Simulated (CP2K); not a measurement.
# A series of single points on Ta

System: Ta (Fm-3m, 1 atom in the cell).
Method: Kohn-Sham DFT of a periodic cell, PBEsol, GTH-PBE with UZH-TZVP basis, no spin polarisation (CP2K 2026.2).

The 6 runs differ only in the geometry, by an even scaling of the cell at fixed fractional positions. The structure derives from an entry of the Crystallography Open Database.

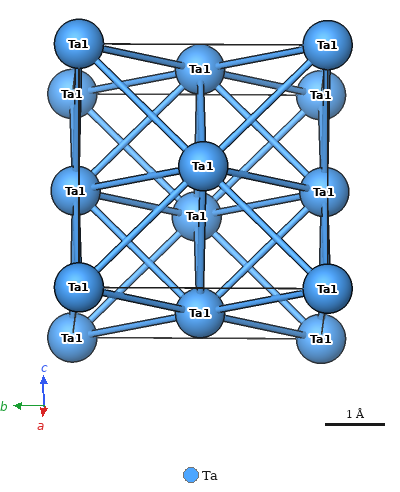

Figure 1. The structure of run 4 (ball-and-stick view of the cell 4 times as large as that of the calculation, set on its symmetry axes, seen at an oblique angle; atoms are numbered from 1 in the order of the input). An atom can appear more than once, as a periodic image.

## Input of run 4
```
&GLOBAL
  PROJECT ta_eos
  RUN_TYPE ENERGY_FORCE
  PRINT_LEVEL LOW
&END GLOBAL
&FORCE_EVAL
  METHOD QS
  STRESS_TENSOR ANALYTICAL
  &DFT
    BASIS_SET_FILE_NAME BASIS_MOLOPT_UZH
    POTENTIAL_FILE_NAME POTENTIAL_UZH
    WFN_RESTART_FILE_NAME previous-RESTART.kp
    &MGRID
      CUTOFF 450
      REL_CUTOFF 60
      NGRIDS 4
    &END MGRID
    &QS
      METHOD GPW
      EPS_DEFAULT 1.0E-10
    &END QS
    &KPOINTS
      SCHEME MONKHORST-PACK 11 11 11
      GAMMA_CENTERED T
      SYMMETRY T
      SYMMETRY_BACKEND SPGLIB
    &END KPOINTS
    &SCF
      SCF_GUESS RESTART
      EPS_SCF 1.0E-6
      MAX_SCF 100
      ADDED_MOS 11
      CHOLESKY OFF
      EPS_EIGVAL 1.0E-7
      &DIAGONALIZATION ON
        ALGORITHM STANDARD
      &END DIAGONALIZATION
      &MIXING ON
        METHOD BROYDEN_MIXING
        ALPHA 0.4
        BETA 1.5
        NBUFFER 8
      &END MIXING
      &SMEAR ON
        METHOD FERMI_DIRAC
        ELECTRONIC_TEMPERATURE 580.23
      &END SMEAR
    &END SCF
    &XC
      &XC_FUNCTIONAL
        &GGA_X_PBE_SOL
        &END GGA_X_PBE_SOL
        &GGA_C_PBE_SOL
        &END GGA_C_PBE_SOL
      &END XC_FUNCTIONAL
    &END XC
    &PRINT
      &KPOINTS ON
      &END KPOINTS
      &MULLIKEN ON
      &END MULLIKEN
      &MO ON
        ENERGIES T
        OCCUPATION_NUMBERS T
        &EACH
          QS_SCF 0
        &END EACH
        ADD_LAST NUMERIC
      &END MO
    &END PRINT
  &END DFT
  &SUBSYS
    &CELL
      ABC 3.0037527198 3.0037527198 3.0037527198
      ALPHA_BETA_GAMMA 59.9999999998 60.0000000003 59.9999999997
      PERIODIC XYZ
    &END CELL
    &COORD
      SCALED
      Ta  0.0000000000 0.0000000000 0.0000000000
    &END COORD
    &KIND Ta
      BASIS_SET TZVP-MOLOPT-PBE-GTH-q13
      POTENTIAL GTH-PBE-q13
    &END KIND
    &PRINT
      &ATOMIC_COORDINATES ON
      &END ATOMIC_COORDINATES
      &CELL ON
      &END CELL
    &END PRINT
  &END SUBSYS
  &PRINT
    &FORCES ON
    &END FORCES
    &STRESS_TENSOR ON
    &END STRESS_TENSOR
  &END PRINT
&END FORCE_EVAL
```

Command:
```bash
OMP_NUM_THREADS=1 cp2k.psmp -i ta_eos.inp -o ta_eos.out
```

Lattice vectors (Å) and fractional positions of run 4:
```
   3.003753    0.000000    0.000000
   1.501876    2.601326    0.000000
   1.501876    0.867109    2.452554
Ta  0.000000  0.000000  0.000000
```

Run 3 has the same physical settings and fractional positions; its lattice vectors (Å) are:
```
   2.963963    0.000000    0.000000
   1.481982    2.566867    0.000000
   1.481982    0.855622    2.420066
```

## Results, with one run withheld

```tsv
run	volume per atom (Å³)	free energy per atom, from the lowest run given (meV)	pressure (GPa)
1	17.661	11.29	7.11
2	18.036	0.00	2.59
3	18.412	?	?
4	19.164	23.61	−8.79
5	19.539	47.97	−11.94
6	19.915	79.37	−14.80
```

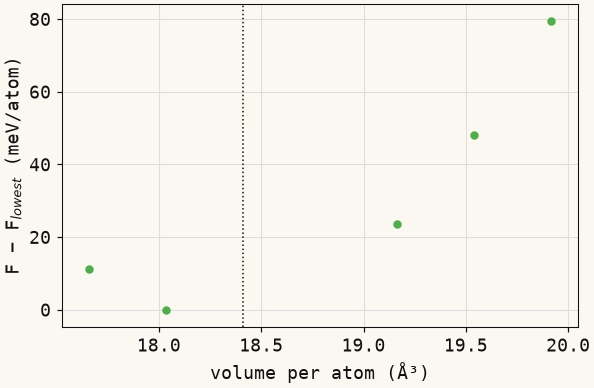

Figure 2. Free energy per atom of the runs given; the dotted line marks run 3.

Estimate the energy of run 3 from the others.

A cubic polynomial in V^(−2/3) (the Birch–Murnaghan form), fitted to the 5 runs given, misses them by at most 0.03 meV per atom. With x = V^(−2/3) − 0.14129 Å⁻², it reads F = 8.4185 − 7150.5 x + 1.2499e+06 x² − 2.2974e+06 x³ (meV per atom). At run 3 it gives −1.16 meV per atom, and the run itself gives −1.14. The slope of the fit gives a pressure −dF/dV of −1.55 GPa there, and the run prints −1.55 GPa. The fit has its minimum at 18.267 Å³ per atom, where V d²F/dV² gives 199 GPa: the bulk modulus at this level, since symmetry fixes the shape and the positions.

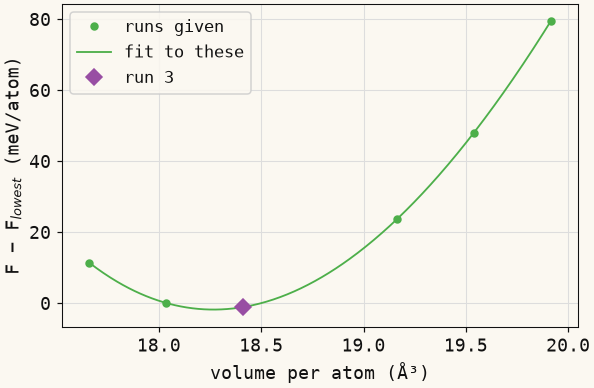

Figure 3. The fit and the withheld run.

## Some lines of the output (run 3)
```
[...]
 CELL| Volume [angstrom^3]:                                            18.412105
 CELL_REF| Volume [angstrom^3]:                                        18.412105
                        Smear method:                                FERMI_DIRAC
  Step     Update method      Time    Convergence         Total energy    Change
  Fermi energy:                                                 0.47805365397344
  Total energy:                                               -58.09553459604224
  Total energy (extrapolated to T->0):                        -58.09532670346174
 MO| E(Fermi):            0.478054 a.u.         13.008501 eV
```

Notes: Spin–orbit coupling is left out, which matters for Ta.

Run times: 6 timed runs behind this (PBEsol single point) took 88 s to 2.7 min of wall time each (median 2 min), on one thread of Intel Xeon Platinum 8488C (Sapphire Rapids). The hosts were shared with other jobs.
